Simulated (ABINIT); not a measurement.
# FeS2 (Marcasite): a self-consistent loop beyond G0W0, cycle by cycle, part 3 of 3

How far does self-consistency move the gap of FeS2 (Marcasite)?

ABINIT 10.8.3; PBE and many-body steps on it, plane waves. Known limits of the many-body steps: not at the basis limit; no spin polarisation; d states lean on the start; coarse k mesh.

So far. Step 7 (evGW0, cycle 3): Against the cycle before, the gap moves by −0.007 eV. Step 10 (evGW, cycle 1): Against G0W0 in ABINIT (4×2×4 mesh, 85 bands, screening to 103.4 eV, Godby-Needs plasmon pole), the gap moves by −0.170 eV.

The database entry behind the starting cell differs from later determinations by our own check (an axis about 0.6 % short against later determinations), so it need not match the best structure at ambient conditions.

**12. Screening, 4×2×4 mesh, 85 bands, screening to 103.4 eV**

This step: RPA screening on PBE from quasiparticle energies, plane waves, norm-conserving pseudopotentials.

run.abi

```
acell 3*1.0 Angstrom
rprim 
  4.440000000000 0.000000000000 0.000000000000
  0.000000000000 5.390000000000 0.000000000000
  0.000000000000 0.000000000000 3.370000000000
ntypat 2
znucl 26 16
natom 6
typat 1 1 2 2 2 2
xred 
  0.000000000000 0.000000000000 0.000000000000
  0.500000000000 0.500000000000 0.500000000000
  0.203000000000 0.375000000000 0.000000000000
  0.297000000000 0.875000000000 0.500000000000
  0.797000000000 0.625000000000 0.000000000000
  0.703000000000 0.125000000000 0.500000000000
pp_dirpath "pseudos"
pseudos "Fe.upf, S.upf"
ecut 41
ngkpt 4 2 4
nshiftk 1
shiftk 0 0 0
kptopt 1
chksymbreak 0
istwfk *1
occopt 1
irdwfk 1
optdriver 3
nband 85
ecuteps 3.8
inclvkb 2
awtr 1
symchi 1
irdqps 1
gwcalctyp 10
nqptdm 17
qptdm 
  0.2500000000 0.0000000000 0.0000000000
  0.5000000000 0.0000000000 0.0000000000
  0.0000000000 0.5000000000 0.0000000000
  0.2500000000 0.5000000000 0.0000000000
  0.5000000000 0.5000000000 0.0000000000
  0.0000000000 0.0000000000 0.2500000000
  0.2500000000 0.0000000000 0.2500000000
  0.5000000000 0.0000000000 0.2500000000
  0.0000000000 0.5000000000 0.2500000000
  0.2500000000 0.5000000000 0.2500000000
  0.5000000000 0.5000000000 0.2500000000
  0.0000000000 0.0000000000 0.5000000000
  0.2500000000 0.0000000000 0.5000000000
  0.5000000000 0.0000000000 0.5000000000
  0.0000000000 0.5000000000 0.5000000000
  0.2500000000 0.5000000000 0.5000000000
  0.5000000000 0.5000000000 0.5000000000
indata_prefix "in"
outdata_prefix "out"
tmpdata_prefix "tmp"
```

mrgscr.stdin

```
2
merged
q0_SCR
out_SCR
1
```

On the command line:

```bash
> OMP_NUM_THREADS=1 mpirun -n 4 abinit run.abi > log; mrgscr < mrgscr.stdin
```

Numbers of over 12 decimals in the logs are rounded to 6 here.

What it wrote:

```text
.Version 10.8.3 of ABINIT. v10.8.2 released Aug 2026.

 Symmetries : space group Pn n m (# 58); Bravais oP (primitive ortho.)
[... echo of the input left out ...]
== DATASET  1 ==================================================================
-   mpi_nproc: 4, omp_nthreads: 1 (-1 if OMP is not activated)

--- !DatasetInfo
iteration_state: {dtset: 1, }
dimensions: {natom: 6, nkpt: 18, mband: 85, nsppol: 1, nspinor: 1, nspden: 1, mpw: 6852, }
cutoff_energies: {ecut:  41.0, pawecutdg:  -1.0, }
[...]
q-point number  1        q = ( 0.250000, 0.000000, 0.000000) [r.l.u.]
--------------------------------------------------------------------------------
[... chi0 elements left out ...]
  Average fulfillment of the sum rule on Im[epsilon] for q-point    2 :     52.84  [%]

--------------------------------------------------------------------------------
  q-point number  2        q = ( 0.500000, 0.000000, 0.000000) [r.l.u.]
--------------------------------------------------------------------------------
[... chi0 elements left out ...]
  Average fulfillment of the sum rule on Im[epsilon] for q-point    3 :     47.25  [%]

 [... 15 further q-points ...]
```

Elapsed: 90 s, on 4 MPI ranks of Arm Neoverse V1, shared host; peak memory 2 GiB; 6 min of CPU time.

This step gave:

| Quantity | Value |
| --- | --- |
| plasma frequency | 30.94 eV |
| plane waves in the screening matrix | 191 |

This screening reads the quasiparticle levels of the cycle before.

**13. evGW, cycle 2**

This step: evGW on PBE, plane waves, norm-conserving pseudopotentials.

run.abi: that of step 12 with these lines changed.

```diff
@@ -27,12 +27,10 @@
 irdwfk 1
-optdriver 3
+optdriver 4
 nband 85
-ecuteps 3.8
-inclvkb 2
-awtr 1
-symchi 1
-irdqps 1
 gwcalctyp 10
-nqptdm 17
-qptdm 
+ecutsigx 41
+symsigma 1
+nkptgw 18
+kptgw 
+  0.0000000000 0.0000000000 0.0000000000
   0.2500000000 0.0000000000 0.0000000000
@@ -54,2 +52,25 @@
   0.5000000000 0.5000000000 0.5000000000
+bdgw 
+  13 36
+  13 36
+  13 36
+  13 36
+  13 36
+  13 36
+  13 36
+  13 36
+  13 36
+  13 36
+  13 36
+  13 36
+  13 36
+  13 36
+  13 36
+  13 36
+  13 36
+  13 36
+ecuteps 3.8
+irdscr 1
+ppmodel 1
+irdqps 1
 indata_prefix "in"
```

On the command line:

```bash
> OMP_NUM_THREADS=1 mpirun -n 4 abinit run.abi > log
```

What it wrote:

```text
.Version 10.8.3 of ABINIT. v10.8.2 released Aug 2026.

 Symmetries : space group Pn n m (# 58); Bravais oP (primitive ortho.)
[... echo of the input left out ...]
== DATASET  1 ==================================================================
-   mpi_nproc: 4, omp_nthreads: 1 (-1 if OMP is not activated)

--- !DatasetInfo
iteration_state: {dtset: 1, }
dimensions: {natom: 6, nkpt: 18, mband: 85, nsppol: 1, nspinor: 1, nspden: 1, mpw: 6852, }
cutoff_energies: {ecut:  41.0, pawecutdg:  -1.0, }
[...]
.  kptgw no:  3; Maximum DeltaE = (  -0.001   0.000) for band index:  1
[...]
.  kptgw no: 17; Maximum DeltaE = (  -0.003   0.001) for band index:  2
.  kptgw no: 18; Maximum DeltaE = (  -0.002   0.000) for band index:  2

== END DATASET(S) ==============================================================
================================================================================

 -outvars: echo values of variables after computation  --------
           etotal      0.0000000000E+00
            nband          85
             nkpt          18
          spgroup          58
 [... the other variables as echoed above ...]

 Calculation completed.
```

Wall time 8.9 min (4 MPI ranks); peak memory 4.5 GiB.

Numbers from this step:

```yaml
quasiparticle_gap_on_the_mesh: 0.4800 eV
gap_of_the_density_functional_on_the_mesh: 0.8286 eV
k_of_the_valence_top: 0.25, 0, 0.25
k_of_the_conduction_bottom: 0, 0, 0
least_direct_quasiparticle_gap_on_the_computed_points: 0.8860 eV
```

Against the cycle before, the gap moves by +0.002 eV.

**14. The runs together**

Times are wall times on 4 MPI ranks of Arm Neoverse V1, shared host, good to a factor of about two. A run's time includes the screening step that it read.

```csv
run,mesh,bands,screening cutoff (eV),DFT gap (eV),gap on the mesh (eV),direct (eV),ε∞ used,time
G0W0,4×2×4,85,103.4,0.829,0.648,1.056,19.45,2.6 min
"evGW0, cycle 1",4×2×4,85,103.4,0.829,0.388,0.759,19.45,11 min
"evGW0, cycle 2",4×2×4,85,103.4,0.829,0.461,0.889,19.45,11 min
"evGW0, cycle 3",4×2×4,85,103.4,0.829,0.454,0.862,19.45,11 min
"evGW, cycle 1",4×2×4,85,103.4,0.829,0.478,0.887,19.22,11 min
"evGW, cycle 2",4×2×4,85,103.4,0.829,0.480,0.886,19.06,11 min
```

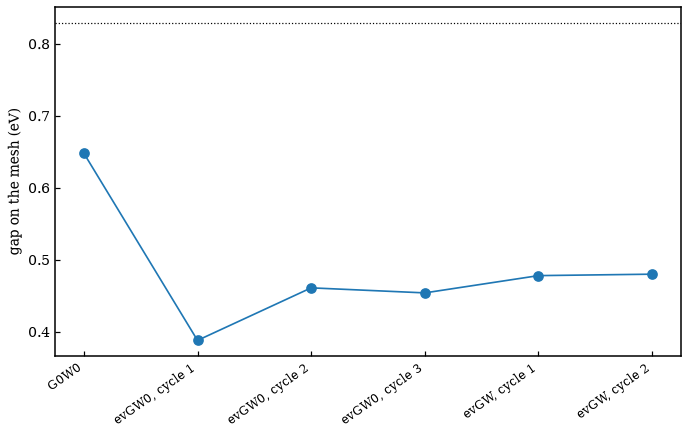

The gap through the cycles; the dotted line is the starting gap.

**15. Summary of results**

```json
{"G0W0": "0.648 eV", "evGW0, cycle 1": "0.388 eV", "evGW0, cycle 2": "0.461 eV", "evGW0, cycle 3": "0.454 eV", "evGW, cycle 1": "0.478 eV", "evGW, cycle 2": "0.480 eV", "known limits": "not at the basis limit; no spin polarisation; d states lean on the start; coarse k mesh"}
```

Only the bands that the input lists are updated; the others, empty or deep, keep the functional's energies or take a rigid shift. The evGW loop starts from the last levels of evGW0, so its cycles and time come on top of those. evGW0 ends at 0.45 eV, −0.19 eV from G0W0, after 3 cycles that took 27 min beside the first screening; the last moved the gap by 0.007 eV. evGW ends at 0.48 eV, −0.17 eV from G0W0, after 2 cycles that took 23 min beside the first screening; the last moved the gap by 0.002 eV. Bands and cutoff are finite, so the gap is not at the basis limit. The miss can reach some tenths of an eV and take either sign; the mesh is an error of its own. The 4×2×4 mesh is coarse for this cell, which bears on the long-range parts of exchange and screening. In the updated screening the q = 0 part is built from Kohn-Sham bands under a rigid shift, the other q from the quasiparticle levels. The runs have no spin polarisation. For a closed low-spin shell that is the natural state; where a d or f shell is open it is a constraint, and the gap is then not the crystal's own. With d states at the gap, one-shot GW leans hard on its start.

[Paths, hosts, dates, memory and timing lines, banners, echoed tables and standing remarks are left out of the program output.]

[Logs are printed without paths, hosts, clocks, repeated set-up lines and the standing remarks that a program may print on its own settings, such as how far it seeks lower states.]

[Runs of the session that timed out or met a known fault of the program may be left out.]

[Hosts, paths, dates, database ids (printed as entryN), source tags and the programs' standing remarks are cut or masked in the printed files.]

[G0W0 gaps are taken among the corrected bands and points alone; a level outside them can change the order at an edge.]

[Where the unnamed code stands beside ABINIT at settings called matched, ABINIT's density can come from a denser mesh and the files from another edition; pairs whose starting gaps differed by over 0.03 eV were left out, so agreement reads better than it is.]
